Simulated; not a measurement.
# LiIn: electron bands, by shell

LiIn (space group Fd3̄m, No. 227); a = 6.786 Å. Computed with r²SCAN (a plane-wave cutoff of 500 eV and 10 × 10 × 10 k-points). The size of the dots shows how much of each state lies on each shell, as shares of the weight projected on atoms.

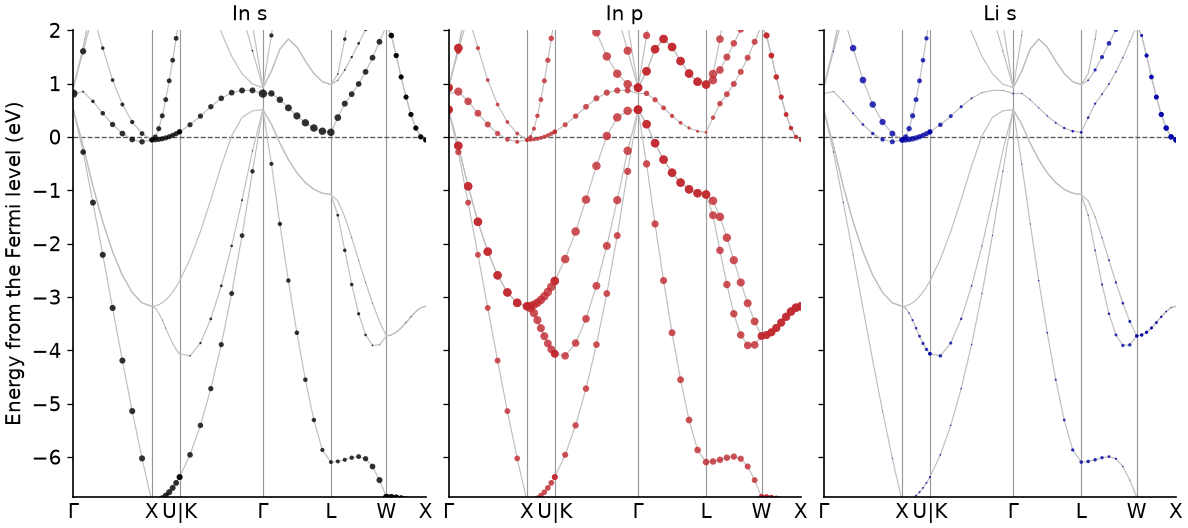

Within 0.3 eV of the Fermi level the states on these lines have 40 % of their weight on In p, 34 % on In s and 26 % on Li s. The run leaves out spin–orbit coupling, which for In splits and shifts bands noticeably.

Run time: 5.8 s on 4 threads of Intel Xeon Platinum 8488C (Sapphire Rapids), shared host (SCF, states at listed k-points, bands and DOS, r2SCAN, LiIn, 4 atoms, k-mesh 10×10×10, cutoff 500 eV, dense mesh 12×12×12).
